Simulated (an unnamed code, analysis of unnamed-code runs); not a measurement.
**Al_N in AlN (P6_3mc): charge-transition levels and formation energies**

Wanted: the transition levels of a antisite in AlN (P6_3mc), from a cell of 72 host atoms with 1 N taken out and 1 Al put in.

Method: place-levels on PBE runs: charge-transition levels and formation energies with image-charge correction and potential alignment at the atomic sites; PAW set soft_1, in the unnamed code.

## Step 1: The starting structure

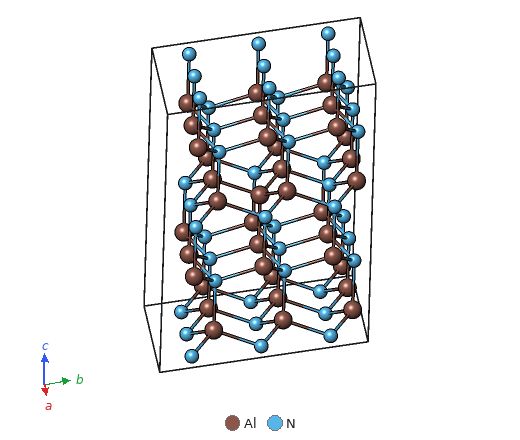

The cell as given, slightly off an axis (aluminium brown, nitrogen blue). Some periodic images of atoms are drawn too.

The cell holds 72 atoms: 37 Al and 35 N. Cell: a = 9.389 Å, b = 9.389 Å, c = 10.035 Å, α = 90.0°, β = 90.0°, γ = 120.0°. It derives from AlN (space group P6_3mc). Nearest the centre at fractional (0.556, 0.444, 0.440): Al35 at 0.00 Å, Al26 at 1.90 Å, Al58 at 1.90 Å, Al34 at 1.90 Å, Al33 at 1.91 Å, N28 at 3.09 Å, N32 at 3.09 Å, N60 at 3.09 Å.

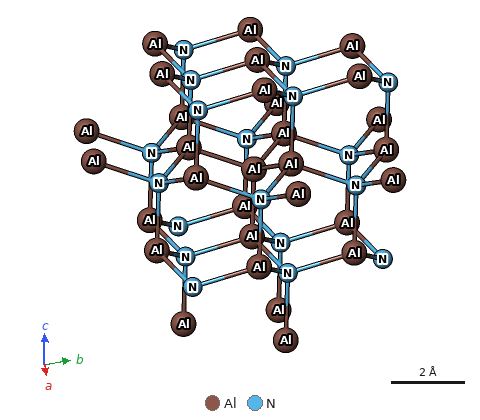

The atoms within 5 Å of the centre.

Structure file:

```xyz
72
Lattice="9.3893 0.0000 0.0000 -4.6946 8.1313 0.0000 0.0000 0.0000 10.0348" Properties=species:S:1:pos:R:3 pbc="T T T"
Al    1.5649    0.9035    2.5049
Al    0.0000    1.8070    5.0136
N     1.5649    0.9035    4.4192
N     0.0000    1.8070    1.9104
Al    1.5649    0.9035    7.5223
Al    0.0000    1.8070   10.0310
N     1.5649    0.9035    9.4366
N     0.0000    1.8070    6.9279
Al    0.0000    3.6139    2.5049
Al   -1.5649    4.5174    5.0136
N     0.0000    3.6139    4.4192
N    -1.5649    4.5174    1.9104
Al    0.0000    3.6139    7.5223
Al   -1.5649    4.5174   10.0310
N     0.0000    3.6139    9.4366
N    -1.5649    4.5174    6.9279
Al   -1.5649    6.3244    2.5049
Al   -3.1298    7.2279    5.0136
N    -1.5649    6.3244    4.4192
N    -3.1298    7.2279    1.9104
Al   -1.5649    6.3244    7.5223
Al   -3.1298    7.2279   10.0310
N    -1.5649    6.3244    9.4366
N    -3.1298    7.2279    6.9279
Al    4.6946    0.9035    2.5049
Al    3.1298    1.8070    5.0136
N     4.6946    0.9035    4.4192
N     3.1298    1.8070    1.9104
Al    4.6946    0.9035    7.5223
Al    3.1298    1.8070   10.0310
N     4.6946    0.9035    9.4366
N     3.1298    1.8070    6.9279
Al    3.1298    3.6139    2.5049
Al    1.5649    4.5174    5.0136
Al    3.1298    3.6139    4.4192
N     1.5649    4.5174    1.9104
Al    3.1298    3.6139    7.5223
Al    1.5649    4.5174   10.0310
N     3.1298    3.6139    9.4366
N     1.5649    4.5174    6.9279
Al    1.5649    6.3244    2.5049
Al    0.0000    7.2279    5.0136
N     1.5649    6.3244    4.4192
N     0.0000    7.2279    1.9104
Al    1.5649    6.3244    7.5223
Al    0.0000    7.2279   10.0310
N     1.5649    6.3244    9.4366
N     0.0000    7.2279    6.9279
Al    7.8244    0.9035    2.5049
Al    6.2595    1.8070    5.0136
N     7.8244    0.9035    4.4192
N     6.2595    1.8070    1.9104
Al    7.8244    0.9035    7.5223
Al    6.2595    1.8070   10.0310
N     7.8244    0.9035    9.4366
N     6.2595    1.8070    6.9279
Al    6.2595    3.6139    2.5049
Al    4.6946    4.5174    5.0136
N     6.2595    3.6139    4.4192
N     4.6946    4.5174    1.9104
Al    6.2595    3.6139    7.5223
Al    4.6946    4.5174   10.0310
N     6.2595    3.6139    9.4366
N     4.6946    4.5174    6.9279
Al    4.6946    6.3244    2.5049
Al    3.1298    7.2279    5.0136
N     4.6946    6.3244    4.4192
N     3.1298    7.2279    1.9104
Al    4.6946    6.3244    7.5223
Al    3.1298    7.2279   10.0310
N     4.6946    6.3244    9.4366
N     3.1298    7.2279    6.9279
```

The host's dielectric constants go in as inputs: (4.49, 4.49, 4.72) for the electrons alone, (8.15, 8.15, 9.65) with the ions, computed on the host (DFPT, PBEsol, on the r2SCAN cell), and a cell off the functional's own equilibrium shifts the ionic part.

The cell's shortest repeat is 9.4 Å.

## Step 2: What was run first

A transition level is the Fermi level at which two charge states cost the same, so each charge needs its own total energy, at its own relaxed structure.

Each atom starts 0.05 Å or so off its site in a random direction: a symmetric start keeps its symmetry, and would miss off-centre moves and Jahn–Teller distortions. Forces are taken at the zone centre alone. The cell holds 1 electron more than the neutral one, with a uniform background that keeps it neutral on the whole. The electron count is odd, so at least one spin is unpaired; this run locks the moment at 1 μB.

The sampling was tested on the host first: at the k-points planned (1x1x1 Gamma-centred) its energy lies 0.046 eV an atom from the dense-mesh value, so the final energies take a denser sampling.

One state's input; the others differ in charge, spin, start and seed, and in occupations where the table says so.

The input, qm1_M1.relax_smeared/input.yaml:

```yaml
crystal:
  lattice:
    - [3.12975696, 3.0e-08, 0.0]
    - [-1.5648785, 2.71044902, 0.0]
    - [0.0, 0.0, 5.0174033]
  atoms:
    - { symbol: Al, position: [0.66666667, 0.33333333, 0.49923537] }
    - { symbol: Al, position: [0.33333333, 0.66666667, 0.99923537] }
    - { symbol: "N", position: [0.66666667, 0.33333333, 0.88076463] }
    - { symbol: "N", position: [0.33333333, 0.66666667, 0.38076463] }
  supercell: [3, 3, 2]
  defects: [{ substitution: { at: 34, symbol: Al } }]
total_charge: -1
basis:
  ecutwfc: 420
  xc_grid: 2
hamiltonian:
  xc: pbe
  pseudopotentials: { kind: paw, paw: { folder: soft_1 } }
kpoints:
  mp_grid: { grid: [1, 1, 1] }
magnetization:
  spin_polarized: true
  initial_magnetization: 1
  spin_locking: { lock_magnetization: hard }
scf:
  occupations: { method: fermi_dirac, width: 0.01 }
  max_iter: 60
output:
  forces: true
  charged_corrections: { epsilon: [4.49, 4.49, 4.72], static_epsilon: [8.15, 8.15, 9.65] }
relax:
  f_tol: 0.01
  max_steps: 80
  random_displacement: { amplitude: 0.05, seed: 268 }
checkpoint:
  write: "../qm1_M1.relax_smeared.run"
  compress: false
  write_wavefunctions: true
  write_every: 100000
```

The run is started by

```
$ dft run input.yaml --threads 4 --pin off --max-ram 7536MiB --backend cpu --events-out ev --progress --plain --runs-dir out
```

Defect states can disperse in a cell of this size, so the energy is taken again at a 2×2×2 shifted mesh, on the relaxed structure.

The run of this state that the levels use, under PBE:

The input, qm1_M1.point/input.yaml:

```yaml
crystal:
  checkpoint: "../qm1_M1.relax_smeared.run"
  host: checkpoint
total_charge: -1
basis:
  ecutwfc: 420
  xc_grid: 2
hamiltonian:
  xc: pbe
  pseudopotentials: { kind: paw, paw: { folder: soft_1 } }
kpoints:
  mp_grid: { grid: [2, 2, 2], shift: [0.5, 0.5, 0.5] }
magnetization:
  spin_polarized: true
  initial_magnetization: 1
  spin_locking: { lock_magnetization: hard }
scf:
  occupations: { method: fermi_dirac, width: 0.01 }
  max_iter: 60
output:
  forces: true
  eigenvalues: true
  charged_corrections:
    epsilon: [4.49, 4.49, 4.72]
    static_epsilon: [8.15, 8.15, 9.65]
    defect_position: [0.555556, 0.444444, 0.440382]
  eigenstates: { localisation: true }
  populations: true
  efg: {}
checkpoint:
  read: "../qm1_M1.relax_smeared.run"
  write: "../qm1_M1.point.run"
  compress: false
  write_wavefunctions: false
  write_every: 100000
```

Relaxations under PBE at the zone centre alone; times on 4 threads of Arm Neoverse V1, shared host:

```
charge  moment (μB)  occupations    outcome  steps  largest displacement against the far atoms (Å)     time
    −1            1  fermi-dirac  converged     14                                            0.57  1.9 min
     0            0  fermi-dirac  converged     19                                            0.72     68 s
     0            2  fermi-dirac  converged      9                                            0.68     75 s
```

Single points under PBE at a 2×2×2 shifted mesh; times on 4 threads of Arm Neoverse V1, shared host:

```
charge  moment (μB)  occupations    outcome   time
    −1            1  fermi-dirac  converged  2 min
     0            0  fermi-dirac  converged   50 s
     0            2  fermi-dirac  converged   87 s
```

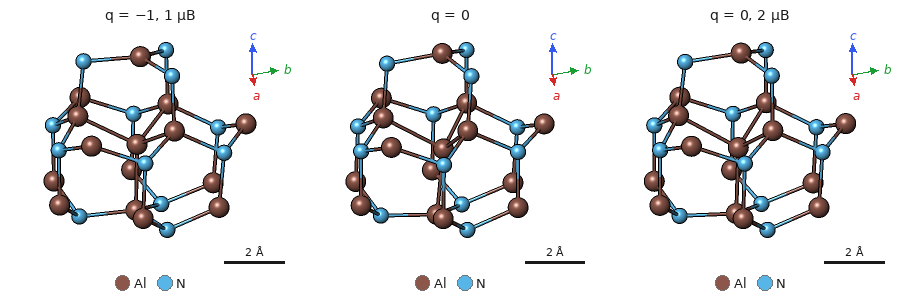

The structures near the centre after relaxation with PBE, by charge.

Distances (Å) from Al35 to the nearest atoms after relaxation with PBE:

```
charge  moment (μB)       1.       2.       3.       4.       5.      6.
    −1            1  Al 2.24  Al 2.27  Al 2.27  Al 2.30  Al 3.06  N 3.15
     0            0  Al 2.27  Al 2.31  Al 2.33  Al 2.38   N 2.93  N 3.00
     0            2  Al 2.31  Al 2.32  Al 2.32  Al 2.32   N 3.08  N 3.08
```

## Step 3: place-levels, PBE

A charged cell interacts with its images and the background, and its potential has another zero than the host's. place-levels removes the first by a point-charge model, screened by the static dielectric constant since the ions have relaxed around the charge, and the second by comparing potentials at atoms far from the defect.

The host is a run of the defect-free crystal in the same cutoffs, grids and k-points, so that basis and sampling errors cancel in part in the differences. Its band edges come from a run of the primitive cell that searches the zone for them. The host is run in a cell of 36 atoms on a matching mesh. Chemical potentials are energies per atom of N (N2 molecule) and Al (fcc), run with the same functional and cutoff.

The input, levels.point.yaml:

```yaml
host:
  run: host.point.run
  levels_from: { run: edges.point.run }
states: [qm1_M1.point.run, q0.point.run, q0_M2.point.run]
geometry_from:
  qm1_M1.point.run: qm1_M1.relax_smeared.run
  q0.point.run: q0.relax_smeared.run
  q0_M2.point.run: q0_M2.relax_smeared.run
  host.point.run: host.relax.run
chemical_potentials:
  "N":
    energy: -384.01636
    dataset: "<sha256 of the dataset>"
  Al:
    energy: -537.508808
    dataset: <sha256 of the dataset>
epsilon: [4.49, 4.49, 4.72]
static_epsilon: [8.15, 8.15, 9.65]
vertical:
  - { from: qm1_M1.point.run, to: qm1_M1.point_neutral.run }
```

The run is started by

```
$ dft place-levels levels.point.yaml -- --threads 4 --pin off --max-ram 7536MiB
```

Numbers of over 12 decimals in the logs are rounded to 6 here.

Log:

```text
[... repeated set-up lines and file paths are left out, and long positions are rounded to six places ...]
(0/-1) 3.171 eV above the valence edge, 0.850 eV under the conduction edge
formation energy of charge 0: +11.229 eV with the Fermi level at the valence edge
formation energy of charge -1: +14.400 eV with the Fermi level at the valence edge
vertical -1 to 0: no energy, since no alignment is typed
  the change from vertical[0].from (qm1_M1.point.run) to vertical[0].to (qm1_M1.point_neutral.run): by its potential at epsilon [4.49, 4.49, 4.72] it stands at 0.547 0.458 0.459, with an rms radius of about 2.1 Å (1.4 1.4 0.7 Å across the planes of the cell's [...]
  edges by pbe of host.levels_from (edges.point.run), its mesh sampled to repeats of 30.10 Å (the valence edge +0.198 eV and the conduction edge -0.666 eV from those of the host's own run), gap 4.021 eV; the host is sampled to repeats of 18.78 Å
  the defect's cells are sampled to repeats of 18.78 Å, like sampling
  charge 0: +0.000 eV for its dipole among its images, +0.067 omitted
  charge -1: -33405.4826 eV with its correction of +0.126 eV, at epsilon [8.15, 8.15, 9.65], aligned at sites: +0.1345 eV, mean over 33 atomic sites at or beyond 4.69 Å from the host's site at [0.5556, 0.4444, 0.4407] by the defect at [0.5556, 0.4444, [...]
  charge 0: states[1] (q0.point.run) stands 0.374 eV higher, with a moment of 0.00 μB against 2.00
  states[1] (q0.point.run): levels filled in part (TS 0.002 eV): its energy is of no whole electron's
  of states[2] (q0_M2.point.run): the far atoms show a dipole or second moment of the defect's charge, for which the correction takes or leaves out 0.067 eV: further moments aren't read, and the relaxed atoms' own pattern can pass for one, so compare a larger [...]
  of states[0] (qm1_M1.point.run): it parts from the run at its places by a charge that spreads by about 1.4 Å along one vector (1.4 Å or more is wide), by its potential at epsilon [4.49, 4.49, 4.72], taken for that of held ions (one typed too small widens [...]
  of states[1] (q0.point.run): the far atoms show a dipole or second moment of the defect's charge, for which the correction takes or leaves out 0.095 eV: further moments aren't read, and the relaxed atoms' own pattern can pass for one, so compare a larger [...]
  of vertical[0].from (qm1_M1.point.run): its displacements don't fall off away from the defect: farther atoms stand 0.048 Å off the host's places. [...]
  vertical[0].to (qm1_M1.point_neutral.run): levels filled in part (TS 0.008 eV): its energy is of no whole electron's
  of vertical[0].to (qm1_M1.point_neutral.run): its displacements don't fall off away from the defect: farther atoms stand 0.048 Å off the host's places. [...]
```

The job ended after 0.35 s (4 threads of Arm Neoverse V1, shared host).

Levels between the charges placed, in eV above the valence top:

```
     gap (eV)  (0/−1)
PBE      4.02    3.17
```

Corrections by state:

```
charge  moment (μB)  image terms and alignment (eV)  band filling (eV)                               ε used  over the lowest of its charge, as the program ranks them, band filling apart (eV)
     0          2.0                           0.000                  -                                    -                                                                              0.000
    −1          1.0                           0.126                  -  principal values (8.15, 8.15, 9.65)                                                                              0.000
     0          0.0                           0.000                  -                                    -                                                                              0.374
```

The charged structures listed were also run neutral, and place-levels reads from each pair, by the potential or the spins, how wide the charge is by which they differ; that can be the carrier of either run.

```
charge  rms radius (Å)  spread where it is widest against the cell (Å)  wide from (Å)  reading
    −1             2.1                                            1.43           1.41     wide
```

The neutral runs of these pairs need not share the spin of the lowest neutral state, and very wide values only mean spread over the cell.

From the program's caveats on the states, each cut to its opening words:

- charge 0 (2 μB): the far atoms show a dipole or second moment of the defect's charge, for which the correction takes or leaves out 0.067 eV: further moments aren't read, and [...]
- charge 0 (2 μB): its displacements don't fall off away from the defect: farther atoms stand 0.049 Å off the host's places
- charge −1 (1 μB): it parts from the run at its places by a charge that spreads by about 1.4 Å along one vector (1.4 Å or more is wide), by its potential at epsilon [4.49, 4.49, [...]
- charge −1 (1 μB): its sublattices stand up to 0.0111 Å off the host's, which by the two runs' forces adds about -0.02 eV to its energy against the host's, and moves the band [...]
- charge −1 (1 μB): its displacements don't fall off away from the defect: farther atoms stand 0.048 Å off the host's places
- charge 0: the far atoms show a dipole or second moment of the defect's charge, for which the correction takes or leaves out 0.095 eV: further moments aren't read, and [...]
- charge 0: its displacements don't fall off away from the defect: farther atoms stand 0.052 Å off the host's places

The host's formation energy from the elements is -1.367 eV per atom; it sets how far the chemical potentials can move.

Limit set by the element alone; other compounds of these elements are not counted. Chemical potentials from the elements' reference states: Al 0.00 eV, N -2.73 eV. Formation energy by charge state (Al-rich; gap 4.02 eV):

```
charge  at valence top (eV)  at conduction bottom (eV)  correction included (eV)
     0                 8.49                       8.49                      0.00
    −1                11.67                       7.64                      0.13
```

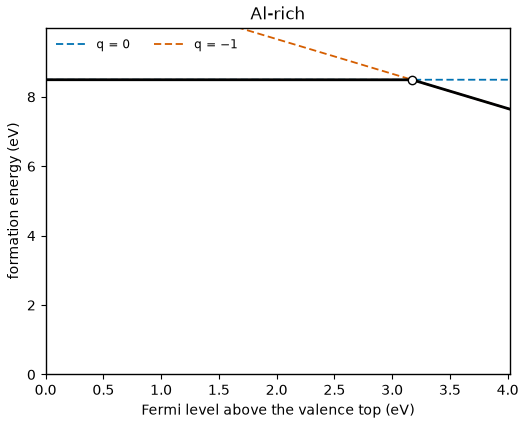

Formation energy against Fermi level; the thick line follows the lowest charge state and circles mark the transition levels.

Limit set by the element alone; other compounds of these elements are not counted. Chemical potentials from the elements' reference states: N 0.00 eV, Al -2.73 eV. Formation energies (N-rich), with the Fermi level at the valence top and at the conduction bottom (gap 4.02 eV):

```
charge  at valence top (eV)  at conduction bottom (eV)  correction included (eV)
     0                13.96                      13.96                      0.00
    −1                17.13                      13.11                      0.13
```

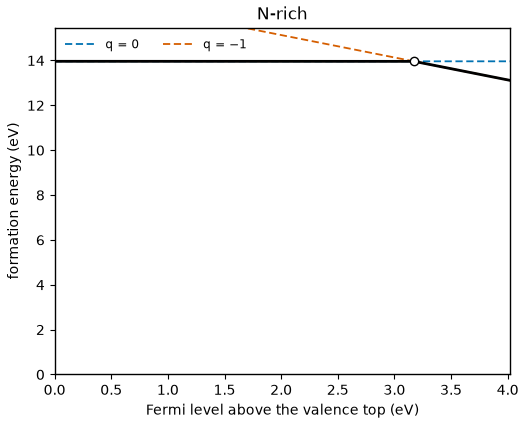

Formation energy against Fermi level; the thick line follows the lowest charge state and circles mark the transition levels.

Charge transition levels, in eV, zero at the valence-band top of the host:

```
      conduction bottom  valence top
Al_N               4.02         0.00
```

```
       level  energy (eV)
Al_N  (0/−1)         3.17
```

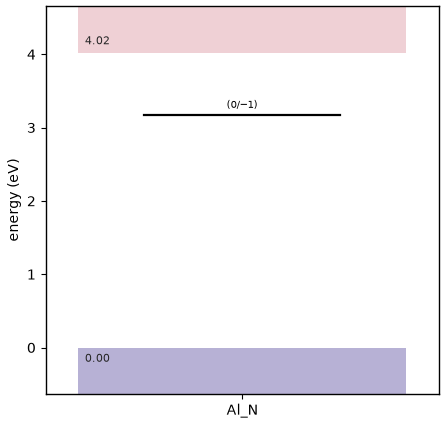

Charge transition levels. Shaded: valence and conduction bands.

## Step 4: Effect of the sampling

The relaxations' own energies give the levels at their sampling, for comparison.

The input, levels.relax_mesh.yaml:

```yaml
host:
  run: host.relax.run
  levels_from: { run: edges.relax.run }
states: [qm1_M1.relax_smeared.run, q0.relax_smeared.run, q0_M2.relax_smeared.run]
chemical_potentials:
  "N":
    energy: -384.01636
    dataset: "<sha256 of the dataset>"
  Al:
    energy: -537.508808
    dataset: <sha256 of the dataset>
```

The run is started by

```
$ dft place-levels levels.relax_mesh.yaml -- --threads 4 --pin off --max-ram 7536MiB
```

Log:

```text
(0/-1) 3.500 eV above the valence edge, 0.522 eV under the conduction edge
formation energy of charge 0: +11.012 eV with the Fermi level at the valence edge
formation energy of charge -1: +14.511 eV with the Fermi level at the valence edge
  edges by pbe of host.levels_from (edges.relax.run), its mesh sampled to repeats of 30.10 Å (the valence edge -0.055 eV and the conduction edge -0.037 eV from those of the host's own run), gap 4.021 eV; the host is sampled to repeats of 9.39 Å
[... the lines on each state left out ...]
```

Elapsed: 0.16 s, on 4 threads.

Levels between neighbouring charges, in eV above the valence top:

```
                       gap (eV)  (0/−1)
the zone centre alone      4.02    3.50
 a 2×2×2 shifted mesh      4.02    3.17
```

Going from the zone centre alone to a 2×2×2 shifted mesh moves the levels that carry no band-filling term by up to 0.33 eV and formation energies against the elements by up to 0.22 eV.

## Step 5: Outcome

* gap of the host: 4.02 eV (PBE)
* level (0/minus 1): 3.17 eV above the valence top
* lowest of the charges placed, just above the valence top (0.02 eV): 0
* lowest of the charges placed, just below the conduction bottom (0.02 eV): −1
* lowest formation energy at mid-gap of the charges run, Al-rich: 8.49 eV
* lowest formation energy at mid-gap of the charges run, N-rich: 13.96 eV

What this shows: Of the charges placed (−1 and 0), the lowest changes at 3.17 eV (0/−1) above the valence top, in a gap of 4.02 eV. Charges above 0 and below −1 were not placed, so these runs say nothing of levels that involve them. States placed: 0 at 2 μB and 0 μB; −1 at 1 μB. Other spin states or structures, where not listed, weren't placed. Going from the zone centre alone to a 2×2×2 shifted mesh moves the levels that carry no band-filling term by up to 0.33 eV and formation energies against the elements by up to 0.22 eV. What this leaves open: PBE makes the gap too small and tends to spread out bound carriers; where a gas molecule sets a chemical potential or the host's formation energy, its binding is uncorrected; force components of up to 0.23 eV/Å remain in a run at the final settings.

[Logs are printed without paths, hosts, clocks, repeated set-up lines and the standing remarks that a program may print on its own settings, such as how far it seeks lower states.]

[Hosts, paths, dates, database ids (printed as entryN), source tags and the programs' standing remarks are cut or masked in the printed files.]

[Where a table of states has a column of steps, it counts the stored structures, which are thinned; the runs took as many ionic steps or more.]

[A defect's name tells the site on which it was built; relaxed atoms can leave that site.]

[For some hosts the program warned that the k-mesh of the response run may be too coarse for force constants and the static dielectric constant; such warnings are not shown here.]
